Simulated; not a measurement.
# N2 on SiNi3 (111), part 2 of 3

This session takes SiNi3 and sets out to prepare the clean (111) slab, then find where and how strongly N2 adsorbs.

DFT PBEsol, scalar-relativistic, plane waves, PAW. Earlier steps stand in the parts before.

## Step 5: N2 at the top (Si) site

File input.yaml:

```yaml
crystal:
  lattice:
    - [4.894940691, 0.0, 0.0]
    - [-2.4474703455, 4.2391429884, 0.0]
    - [0.0, 0.0, 26.095053507]
  atoms:
    - { symbol: Si, position: [0.6666666667, 0.3333333333, 0.3257322311] }
    - { symbol: Ni, position: [0.1666666667, 0.8333333333, 0.3257322311] }
    - { symbol: Ni, position: [0.1666666667, 0.3333333333, 0.3257322311] }
    - { symbol: Ni, position: [0.6666666667, 0.8333333333, 0.3257322311] }
    - { symbol: Si, position: [0.3333333333, 0.6666666667, 0.4023119234] }
    - { symbol: Ni, position: [0.8333333333, 0.1666666667, 0.4023119234] }
    - { symbol: Ni, position: [0.8333333333, 0.6666666667, 0.4023119234] }
    - { symbol: Ni, position: [0.3333333333, 0.1666666667, 0.4023119234] }
    - { symbol: Si, position: [0.0, 0.0, 0.4792485738] }
    - { symbol: Ni, position: [0.4996214569, 0.5003785431, 0.4786263914] }
    - { symbol: Ni, position: [0.4996214569, -0.0007570863, 0.4786263914] }
    - { symbol: Ni, position: [0.0007570863, 0.5003785431, 0.4786263914] }
    - { symbol: Si, position: [0.6666666667, 0.3333333333, 0.5545547901] }
    - { symbol: Ni, position: [0.1649656929, 0.8350343071, 0.554459118] }
    - { symbol: Ni, position: [0.1649656929, 0.3299313857, 0.554459118] }
    - { symbol: Ni, position: [0.6700686143, 0.8350343071, 0.554459118] }
    - { symbol: "N", position: [0.6666666667, 0.3333333333, 0.6319640967] }
    - { symbol: "N", position: [0.6666666667, 0.3333333333, 0.6741176796] }
basis:
  ecutwfc: 420
kpoints:
  mp_grid: { grid: [6, 6, 1] }
hamiltonian:
  xc: pbesol
scf:
  occupations: { method: gaussian, width: 0.1 }
output:
  forces: true
  eigenvalues: true
  write_density: true
  write_potential: true
  elf: true
  volumetric_format: npy
relax:
  adjacent_minimum: "off"
  f_tol: 0.03
  max_steps: 70
  constraints: [{ sites: [0, 1, 2, 3, 4, 5, 6, 7] }]
efield:
  axis: 3
  dipole_correction: true
  ramp_width: 0.04
```

Launch:

```
dft run input.yaml --threads 4 --pin off --max-ram 10240MiB --backend cpu --events-out ev --progress --plain --runs-dir out
```

Output:

```text
Warning: RAYON_NUM_THREADS=4 ignored (pool sized by the plan → 4); use --threads N
Engine: dft, aarch64-unknown-linux-gnu
Pseudopotentials: kind: paw
Pseudopotential: Si, paw, valence charge 4, recommended cutoff 420 eV (normal), Si.paw
Pseudopotential: Ni, paw, valence charge 18, recommended cutoff 420 eV (normal), Ni.paw
Pseudopotential: N, paw, valence charge 5, recommended cutoff 420 eV (normal), N.paw
Functional definition: PBEsol
  exchange = pbesol_x
  correlation = pbesol_c
Crystal: 18 atoms, lattice volume = 541.482 Å³
Basis set: ecut = 420 eV, 10581 PW (Γ), exchange–correlation on 72×72×360 points (8 copies of the dense FFT grid, shifted against one another)
Bands: 146, of which v1, the nominal top of the filled ones, is band 121 counted from 1 (120 counted from 0)
Symmetry: 6 space group operations
Space group: P3m1 (ITA 156), of the structure as read, at distance tolerance 8.2e-5 Å
k-points: 7 of 36 (time reversal used)
Non-local potential: Si, projectors of the file, l = 0: 2, l = 1: 2, l = 2: 2
Non-local potential: Ni, projectors of the file, l = 0: 3, l = 1: 2, l = 2: 3, l = 3: 1
Non-local potential: N, projectors of the file, l = 0: 2, l = 1: 2, l = 2: 1
PAW form: soft (Blöchl's): semilocal exchange-correlation on the pseudo side does not see the compensation charge
PAW frozen core: Si, regenerated for the run's functional, and the local potential with it (the file was generated under x = pbe(κ = 0.804, μ = 0.2195149727645171), c = pbe(β = 0.06672455060314922))
PAW frozen core: Ni, regenerated for the run's functional, and the local potential with it (the file was generated under x = pbe(κ = 0.804, μ = 0.2195149727645171), c = pbe(β = 0.06672455060314922))
PAW frozen core: N, regenerated for the run's functional, and the local potential with it (the file was generated under x = pbe(κ = 0.804, μ = 0.2195149727645171), c = pbe(β = 0.06672455060314922))
PAW one-centre angular grid: Si, 110 points (default); XC on 64 Gauss nodes
PAW one-centre angular grid: Ni, 590 points (default); XC on 64 Gauss nodes
PAW one-centre angular grid: N, 110 points (default); XC on 64 Gauss nodes
Initial density: superposition of atomic densities (neutral atoms: chi_scale 0, normalization atom), corrected by the library's trained network
Initial wavefunctions: pseudopotential atomic-orbital guess
Functional: x = pbesol(κ = 0.804, μ = 0.12345679012345678), c = pbesol(β = 0.046)
SCF iter   1: F=—  HF=-72904.914474 eV  |F-HF|=—  |Δ(HF+E_count)|=         —  Δρ=1.64e-2  dr2=6.46e0  ethr=1.77e-3  p=-0.111 e·Å  D=-3.72e-2 V/Å  ΔV_dip=0.97 eV  dr2_dipole=2.55e0  V_vac-E_F(+/−)=5.93/4.96 eV  ⟨swp⟩=8.7  Hψ=5082  notcnv=0  defer=48
efield: sawtooth ramp at fractional position 0.9799 (placed from the atoms, in the widest stretch of the axis that holds none; the zero of the levels goes with the place), width 0.0400; the density the first Hamiltonian is built on has a dipole p = -0.111 e·Å; the dipole correction subtracts the counter field D = -3.72e-2 V/Å, which shifts the + side's vacuum level by +0.97 eV against the − side's; the planar-averaged density in the ramp window peaks in size at 8.5e-6 e/Å³
preconditioner: auto → LDOS  [metal: Δε(μ)=0.034 eV  Ē_g=7.008 eV  σ=0.100 eV  W_gap=0.18  n_scr=108 (ndim 8)  ℏωp=19.3 eV  f_vac=0.603  D(μ)=17.59/eV (n_scr^D=110)  β→1.0]
SCF iter   2: F=—  HF=-72904.794621 eV  |F-HF|=—  |Δ(HF+E_count)|=   1.20e-1  Δρ=2.01e-2  dr2=1.23e0  ethr=1.77e-3  p=0.036 e·Å  D=1.20e-2 V/Å  ΔV_dip=-0.31 eV  dr2_dipole=2.59e-2  V_vac-E_F(+/−)=4.82/5.13 eV  ⟨swp⟩=2.6  Hψ=1718  notcnv=0  defer=113
SCF iter   3: F=—  HF=-72904.599304 eV  |F-HF|=—  |Δ(HF+E_count)|=   1.95e-1  Δρ=5.54e-3  dr2=1.59e-1  ethr=5.10e-4  p=0.040 e·Å  D=1.34e-2 V/Å  ΔV_dip=-0.35 eV  dr2_dipole=2.12e-2  V_vac-E_F(+/−)=4.70/5.05 eV  ⟨swp⟩=2.1  Hψ=1652  notcnv=0  defer=113
SCF iter   4: F=—  HF=-72904.598484 eV  |F-HF|=—  |Δ(HF+E_count)|=   8.20e-4  Δρ=2.40e-3  dr2=8.08e-2  ethr=6.56e-5  p=0.048 e·Å  D=1.60e-2 V/Å  ΔV_dip=-0.42 eV  dr2_dipole=1.79e-2  V_vac-E_F(+/−)=4.64/5.06 eV  ⟨swp⟩=2.0  Hψ=1395  notcnv=0  defer=113
SCF iter   5: F=—  HF=-72904.603446 eV  |F-HF|=—  |Δ(HF+E_count)|=   4.96e-3  Δρ=1.34e-3  dr2=1.58e-2  ethr=3.34e-5  p=0.053 e·Å  D=1.77e-2 V/Å  ΔV_dip=-0.46 eV  dr2_dipole=2.04e-3  V_vac-E_F(+/−)=4.60/5.07 eV  ⟨swp⟩=1.4  Hψ=1018  notcnv=0  defer=113
SCF iter   6: F=—  HF=-72904.605160 eV  |F-HF|=—  |Δ(HF+E_count)|=   1.71e-3  Δρ=3.06e-4  dr2=5.17e-4  ethr=6.52e-6  p=0.053 e·Å  D=1.77e-2 V/Å  ΔV_dip=-0.46 eV  dr2_dipole=1.86e-6  V_vac-E_F(+/−)=4.61/5.07 eV  ⟨swp⟩=2.1  Hψ=1272  notcnv=0  defer=113
SCF iter   7: F=—  HF=-72904.605710 eV  |F-HF|=—  |Δ(HF+E_count)|=   5.50e-4  Δρ=2.48e-4  dr2=2.19e-4  ethr=2.14e-7  p=0.051 e·Å  D=1.70e-2 V/Å  ΔV_dip=-0.44 eV  dr2_dipole=6.59e-7  V_vac-E_F(+/−)=4.63/5.07 eV  ⟨swp⟩=2.4  Hψ=1515  notcnv=0  defer=113
SCF iter   8: F=—  HF=-72904.605757 eV  |F-HF|=—  |Δ(HF+E_count)|=   4.72e-5  Δρ=1.09e-4  dr2=4.97e-5  ethr=9.07e-8  p=0.050 e·Å  D=1.68e-2 V/Å  ΔV_dip=-0.44 eV  dr2_dipole=2.49e-6  V_vac-E_F(+/−)=4.63/5.07 eV  ⟨swp⟩=2.1  Hψ=1420  notcnv=0  defer=113
SCF iter   9: F=-72904.605809 eV  HF=-72904.605785 eV  |F-HF|=2.35e-5  |Δ(HF+E_count)|=   2.85e-5  Δρ=3.32e-5  dr2=3.68e-6  ethr=9.30e-9  p=0.050 e·Å  D=1.69e-2 V/Å  ΔV_dip=-0.44 eV  dr2_dipole=1.88e-12  V_vac-E_F(+/−)=4.63/5.07 eV  ⟨swp⟩=25.1  Hψ=12977  notcnv=0
SCF 1 converged in 9 iterations: F = -72904.605809 eV  dr2 = 3.68e-6
relax step   1: F+E_penalty+E_count = -72904.60580883 eV  Δ(F+E_penalty+E_count) = +0.000e0 eV  max|allowed force component| = 1.986e0 eV/Å  Δτ_max = 0.0000 Å  (9 SCF iters, dr2 threshold 2.25e-5 eV, accepted)
[... from here on, the SCF cycles and remarks between the steps are left out ...]
relax step   2: F+E_penalty+E_count = -72904.68334874 eV  Δ(F+E_penalty+E_count) = -7.754e-2 eV  max|allowed force component| = 8.421e-1 eV/Å  Δτ_max = 0.0987 Å  (6 SCF iters, dr2 threshold 1.00e-4 eV, accepted)
relax step   3: F+E_penalty+E_count = -72904.78695498 eV  Δ(F+E_penalty+E_count) = -1.036e-1 eV  max|allowed force component| = 1.205e0 eV/Å  Δτ_max = 0.1949 Å  (7 SCF iters, dr2 threshold 4.43e-5 eV, accepted)
relax step   4: F+E_penalty+E_count = -72904.93669162 eV  Δ(F+E_penalty+E_count) = -1.497e-1 eV  max|allowed force component| = 5.361e-1 eV/Å  Δτ_max = 0.1951 Å  (7 SCF iters, dr2 threshold 1.00e-4 eV, accepted)
relax step   5: F+E_penalty+E_count = -72905.05901853 eV  Δ(F+E_penalty+E_count) = -1.223e-1 eV  max|allowed force component| = 1.013e0 eV/Å  Δτ_max = 0.1961 Å  (7 SCF iters, dr2 threshold 5.69e-5 eV, accepted)
relax step   6: F+E_penalty+E_count = -72905.14722698 eV  Δ(F+E_penalty+E_count) = -8.821e-2 eV  max|allowed force component| = 8.316e-1 eV/Å  Δτ_max = 0.1950 Å  (7 SCF iters, dr2 threshold 1.00e-4 eV, accepted)
relax step   7: F+E_penalty+E_count = -72905.19723116 eV  Δ(F+E_penalty+E_count) = -5.000e-2 eV  max|allowed force component| = 2.100e-1 eV/Å  Δτ_max = 0.1952 Å  (6 SCF iters, dr2 threshold 1.00e-4 eV, accepted)
relax step   8: F+E_penalty+E_count = -72905.22789375 eV  Δ(F+E_penalty+E_count) = -3.066e-2 eV  max|allowed force component| = 2.549e-1 eV/Å  Δτ_max = 0.2000 Å  (9 SCF iters, dr2 threshold 2.81e-6 eV, accepted)
relax step   9: F+E_penalty+E_count = -72905.24350758 eV  Δ(F+E_penalty+E_count) = -1.561e-2 eV  max|allowed force component| = 7.315e-2 eV/Å  Δτ_max = 0.1970 Å  (10 SCF iters, dr2 threshold 4.14e-6 eV, accepted)
relax step  10: F+E_penalty+E_count = -72905.25040783 eV  Δ(F+E_penalty+E_count) = -6.900e-3 eV  max|allowed force component| = 1.024e-1 eV/Å  Δτ_max = 0.1950 Å  (10 SCF iters, accepted)
relax step  11: F+E_penalty+E_count = -72905.24995063 eV  Δ(F+E_penalty+E_count) = +4.572e-4 eV  max|allowed force component| = 2.921e-1 eV/Å  Δτ_max = 0.0665 Å  (11 SCF iters, rejected (line search))
relax step  12: F+E_penalty+E_count = -72905.25130578 eV  Δ(F+E_penalty+E_count) = -8.980e-4 eV  max|allowed force component| = 9.967e-3 eV/Å  Δτ_max = 0.0326 Å  (10 SCF iters, accepted)
relax step  13: F+E_penalty+E_count = -72905.25281028 eV  Δ(F+E_penalty+E_count) = -1.504e-3 eV  max|allowed force component| = 2.445e-2 eV/Å  Δτ_max = 0.0992 Å  (10 SCF iters, accepted)
relax step  14: F+E_penalty+E_count = -72905.25380642 eV  Δ(F+E_penalty+E_count) = -9.961e-4 eV  max|allowed force component| = 5.914e-3 eV/Å  Δτ_max = 0.1341 Å  (11 SCF iters, accepted)
relax step  15: F+E_penalty+E_count = -72905.25400704 eV  Δ(F+E_penalty+E_count) = -2.006e-4 eV  max|allowed force component| = 2.307e-3 eV/Å  Δτ_max = 0.0745 Å  (9 SCF iters, accepted)
WARN: The output density's exchange-correlation potential varies sharply where the density is thin. Do not read a vacuum level from v_tot or v_xc, or from such a field of the output density. On a cell that repeats whose density bears no net charge and no dipole along the vacuum's axis use v_es (v_loc + v_h of the components); under efield.dipole_correction with no amplitude use v_es + v_field, which holds any external_charges[].barrier, or the levels of the report's work_function block, which leave it out; under a non-zero efield.amplitude the vacuum is tilted and has no level; on a cell that repeats and bears such a dipole with no correction it is tilted too, and efield.dipole_correction with no amplitude gives each side of its ramp a level where efield: is served; in a cell that repeats whose density bears a net charge (total_charge, or a fill off its count) it is curved and has none; of a slab under crystal.periodic whose density bears no net charge use v_es, which has a level on each side, short of where the two are joined; of another it falls or rises all the way out and has none; of a slab beside external_charges read slab_vacuum_level instead, which it has where they leave it neutral. The grid or the basis barely resolves most such structure, and the values can differ between equally converged runs; as a rule a tighter scf.convergence.dr2_threshold does not remove it. Where the density itself ripples (under the LDA too) a higher basis.ecutwfc lessens it. The files hold the spikes' plane waves up to the density's cutoff. Files: v_tot_of_output_density and the like, and their columns of v_z.tsv (output.write_potential); v_xc_of_output_density and the like, and their columns of v_comp_z.tsv (output.write_potential_components). Measured: with its Gaussian average of σ = 0.25 Å subtracted twice, the exchange-correlation potential is over 0.1 eV at 3242 of the grid points where the equally averaged density (valence and model cores) is under 1e-3 e/Å³, and 2.33 eV at the most among them, at an averaged density of 5.5e-4 e/Å³. The input density's (outcome.potential() and, of a run that writes arrays, v_tot and v_xc) is over 0.1 eV, so measured, at 3264 points of its own thin density, 2.34 eV at the most. See output.write_potential in the manual, Limitations
SCF converged after 9 iterations
Free energy (F): -72905.254007 eV
Harris-Foulkes:  -72905.254007 eV  (|F-HF|=1.80e-8)
Internal energy: -72905.163326 eV  (E = F + TS)
E sigma→0 (E₀):  -72905.208667 eV
Entropy (-TS):   -0.090681 eV (-5.038 meV/atom)
Fermi energy:    2.469472 eV
Dipole field:    D = 0.000101 V/Å  (p = 0.000302 e·Å, saw-weighted, corrected)
Work function:   Φ+ = 5.1071 eV   Φ− = 5.1097 eV
Levels:          The Fermi level and band energies are counted from a zero that moves with the ramp; work functions are not
--- Per-component energies (eV) ---
  E_band       = -6894.120827
  E_kinetic    = 3834.717281
  E_local      = -534896.143342  (includes V_loc(G=0)·N_el)
  E_nonlocal   = 7848.889714
  E_hartree    = 262166.405467
  E_xc         = -1353.060611
  E_vxc        = -1653.002341  (∫ρ·V_xc dr)
  E_paw        = -21396.201718  (= ΣΔE_a)
  E_vpaw       = -6361.506152  (= ΣTr[D̂ρ^β])
  E_aug_tail   = 0.006048  (compensation charges beyond the density's cutoff)
  E_efield     = 0.000000  (sawtooth field / dipole correction)
  E_vefield    = 0.030400  (∫n·V_field dr)
  E_ewald      = 210887.673928
  E_core_change = 2.549906  (= ΣΔE_core)
  E_smearing   = -0.090681  (= −TS)
  E_closure    = -0.000000  (closes the sum)
  Σ components = -72905.254007   (vs F -72905.254007, Δ=0.00e0)
--- Forces (eV/Å), atoms counted from 1 ---
  atom   1  Si     0.00000000     0.00000000     0.10147189
  atom   2  Ni     0.21366636    -0.12336033     0.13604618
  atom   3  Ni     0.00000000     0.24672066     0.13604618
  atom   4  Ni    -0.21366636    -0.12336033     0.13604618
  atom   5  Si    -0.00000000     0.00000000    -0.28045139
  atom   6  Ni     0.08467746    -0.04888855    -0.07543511
  atom   7  Ni     0.00000000     0.09777711    -0.07543511
  atom   8  Ni    -0.08467746    -0.04888855    -0.07543511
  atom   9  Si     0.00000000     0.00000000     0.00043133
  atom  10  Ni     0.00021639    -0.00012494    -0.00013405
  atom  11  Ni    -0.00000000     0.00024987    -0.00013405
  atom  12  Ni    -0.00021639    -0.00012494    -0.00013405
  atom  13  Si     0.00000000    -0.00000000    -0.00230692
  atom  14  Ni    -0.00016718     0.00009652    -0.00068048
  atom  15  Ni    -0.00000000    -0.00019305    -0.00068048
  atom  16  Ni     0.00016718     0.00009652    -0.00068048
  atom  17  N      0.00000000     0.00000000     0.00142614
  atom  18  N      0.00000000     0.00000000     0.00001507
  max |Σ_I F_I| component: 2.43e-5 eV/Å
--- Band table (eV; the first three rows and the last of 7) ---
  k-point 0: bands = ["-100.4518", "-100.4328", "-100.4274", "-100.4274", "-100.4136", "-100.4136", "-100.1393", "-100.1223", "-100.1175", "-100.1175", "-100.1008", "-100.1008", "-61.1246", "-61.1028", "-61.0890", "-61.0890", "-61.0553", "-61.0553", "-61.0396", "-61.0396", "-61.0000", "-60.9907", "-60.9860", "-60.9860", "-60.9576", "-60.8999", "-60.8535", "-60.8535", "-60.8380", "-60.8380", "-60.8130", "-60.8075", "-60.8075", "-60.7980", "-60.7944", "-60.7944", "-60.7403", "-60.7268", "-60.6397", "-60.6397", "-60.6249", "-60.6249", "-60.5510", "-60.5313", "-60.5313", "-60.5282", "-60.5093", "-60.5093", "-20.7706", "-9.3417", "-8.0029", "-6.3200", "-6.0580", "-5.7343", "-4.2319", "-4.2319", "-2.9754", "-2.8858", "-2.6103", "-2.4138", "-2.2213", "-2.2213", "-2.1392", "-2.1392", "-1.9948", "-1.6836", "-1.6836", "-1.5057", "-1.5057", "-1.2321", "-1.1906", "-1.1303", "-1.1303", "-0.8471", "-0.7153", "-0.7153", "-0.7008", "-0.7008", "-0.1275", "0.1425", "0.1665", "0.1665", "0.2566", "0.2740", "0.2740", "0.4038", "0.4284", "0.5708", "0.5708", "0.6139", "0.6139", "0.8262", "0.8262", "1.0378", "1.0822", "1.1007", "1.1007", "1.1087", "1.1087", "1.1421", "1.3022", "1.3022", "1.3287", "1.3287", "1.5666", "1.5666", "1.6654", "1.6654", "1.8361", "1.8973", "1.8973", "1.9745", "1.9745", "2.1205", "2.1948", "2.2356", "2.3217", "2.4242", "2.4242", "2.4399", "2.5643", "2.5643", "2.5890", "2.6107", "2.9948", "3.0172", "3.0688", "3.0688", "3.2277", "3.2277", "4.9838", "5.5016", "5.5016", "5.5261", "5.8558", "6.9478", "6.9670", "6.9670", "7.1210", "7.6746", "7.8270", "7.8270", "7.9873", "8.0178", "8.8406", "8.8406"]
[... 3 lines left out ...]
--- Relaxed structure (15 steps of the walk, 14 accepted, 0 SCFs on fresh bases) ---
  F+E_penalty+E_count = -72905.25400704 eV   max|allowed force component| = 2.307e-3 eV/Å
  atoms:
    - { symbol: Si, position: [0.6666666666666666, 0.3333333333333333, 0.32573223109999994] }
    - { symbol: Ni, position: [0.16666666666666663, 0.8333333333333334, 0.32573223109999994] }
    - { symbol: Ni, position: [0.1666666666666666, 0.3333333333333333, 0.32573223109999994] }
    - { symbol: Ni, position: [0.6666666666666666, 0.8333333333333334, 0.32573223109999994] }
    - { symbol: Si, position: [0.3333333333333333, 0.6666666666666667, 0.4023119234] }
    - { symbol: Ni, position: [0.8333333333333334, 0.16666666666666666, 0.4023119234] }
    - { symbol: Ni, position: [0.8333333333333335, 0.6666666666666667, 0.4023119234] }
    - { symbol: Ni, position: [0.3333333333333333, 0.16666666666666666, 0.4023119234] }
    - { symbol: Si, position: [-2.6139328999725856e-17, -1.2335811382928865e-17, 0.47939357257837956] }
    - { symbol: Ni, position: [0.49962192166945263, 0.5003780783305471, 0.47860771760414184] }
    - { symbol: Ni, position: [0.4996219216694528, -0.000756156661094451, 0.47860771760414184] }
    - { symbol: Ni, position: [0.0007561566610943538, 0.5003780783305471, 0.47860771760414184] }
    - { symbol: Si, position: [0.6666666666666666, 0.3333333333333333, 0.5546669686964371] }
    - { symbol: Ni, position: [0.16504160861946965, 0.8349583913805306, 0.5545090594855322] }
    - { symbol: Ni, position: [0.1650416086194695, 0.330083217238939, 0.5545090594855322] }
    - { symbol: Ni, position: [0.6699167827610609, 0.8349583913805306, 0.5545090594855322] }
    - { symbol: N, position: [0.6666666666666666, 0.3333333333333333, 0.7080663813146233] }
    - { symbol: N, position: [0.6666666666666666, 0.3333333333333333, 0.7502249479468073] }
```

Wall time 6.7 min (4 threads of Arm Neoverse V1, shared host); peak memory 1.9 GiB.

Relaxation path:

| step | E - E(step 1) (eV/cell) | largest force component (eV/Å) |
| --- | --- | --- |
| 1 | 0.0000 | 1.9861 |
| 2 | -0.0775 | 0.8421 |
| 3 | -0.1811 | 1.2046 |
| 4 | -0.3309 | 0.5361 |
| 5 | -0.4532 | 1.0128 |
| 6 | -0.5414 | 0.8316 |
| 7 | -0.5914 | 0.2100 |
| 8 | -0.6221 | 0.2549 |
| 9 | -0.6377 | 0.0732 |
| 10 | -0.6446 | 0.1024 |
| 11 | -0.6441 | 0.2921 |
| 12 | -0.6455 | 0.0100 |
| 13 | -0.6470 | 0.0245 |
| 14 | -0.6480 | 0.0059 |
| 15 | -0.6482 | 0.0023 |

Step 1 is the start. Step 11 was tried and not accepted.

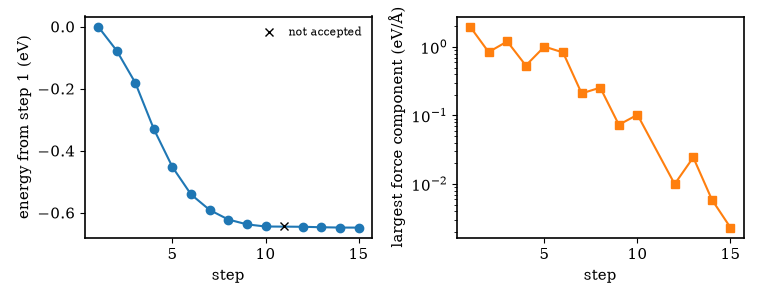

Energy and largest force along the relaxation.

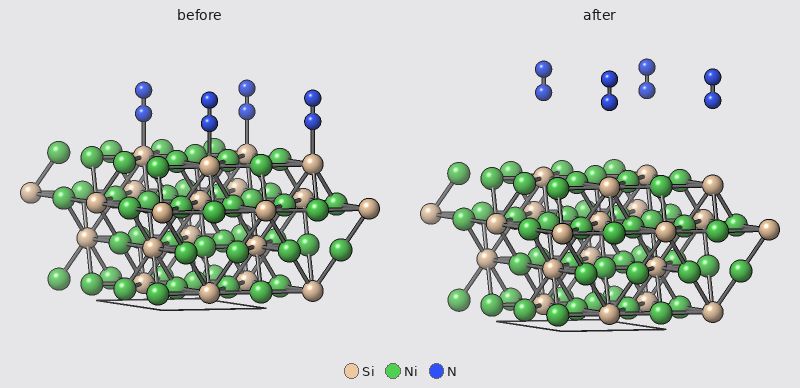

Before and after, at one scale.

This gives work function 5.11 eV.

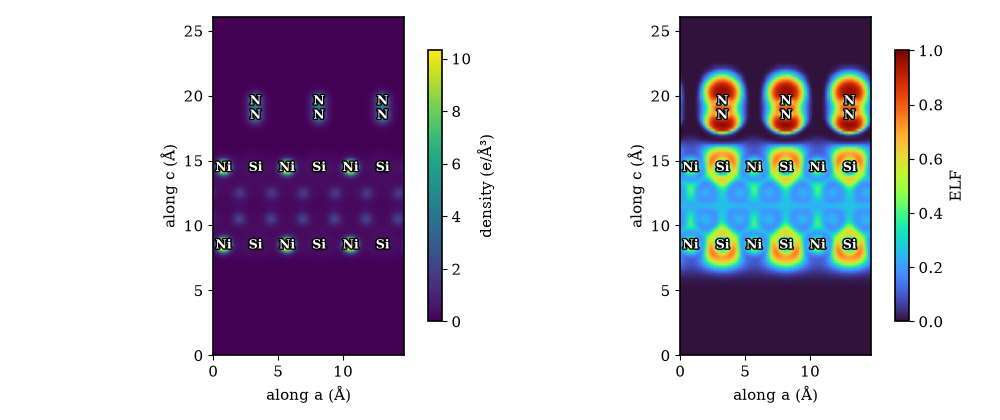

Density (left) and ELF (right) in a lattice plane of the grid's cell (edges 4.89 and 26.10 Å, at 0.330 of the third edge), which holds Si and Ni and N. Only atoms in the plane are labelled; the density scale stops at 10.31 e/Å³. Both are smooth fields of the valence electrons: close to the nuclei they are not physical.

The highest ELF values outside the cores: 0.97 beside N, off the lines to its neighbours, 0.8 Å from N; 0.76 beside Si, off the lines to its neighbours, 0.9 Å from Si; 0.63 on the Si–Ni line, 1.0 Å from Si.

(Continued in part 3 of 3.)
